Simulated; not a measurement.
# Magnetic order in a calculation of Li₂VSiO₅

Li₂VSiO₅ (space group P4/nmm, No. 129). Collinear spins, PBEsol+U. Red arrows stand for moments up, blue ones for moments down; the arrows' direction in space is only a way to draw them. Other atoms are drawn small. Thin lines mark a cell that repeats in the calculation.

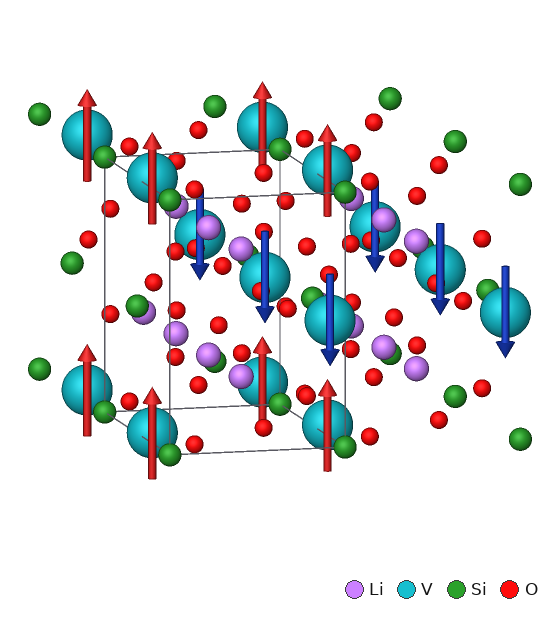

The V atoms carry 0.69 μB each, as the program attributes them to the atoms. Counted once each, as many moments point up as down, so the order is antiferromagnetic; the picture shows some atoms more than once. Seen from any one V atom, both V at 4.45 Å are parallel; all four V at 4.56 Å are antiparallel; all four V at 5.81 Å are antiparallel. One run doesn't tell whether another order has a lower energy.

The run (SCF, PBEsol+U, spin-polarised, Li2VSiO5, 18 atoms, k-mesh 4×4×6, cutoff 420 eV) took 2.1 s on 1 × NVIDIA GB200 with 32 threads of Arm Neoverse V2, shared host.
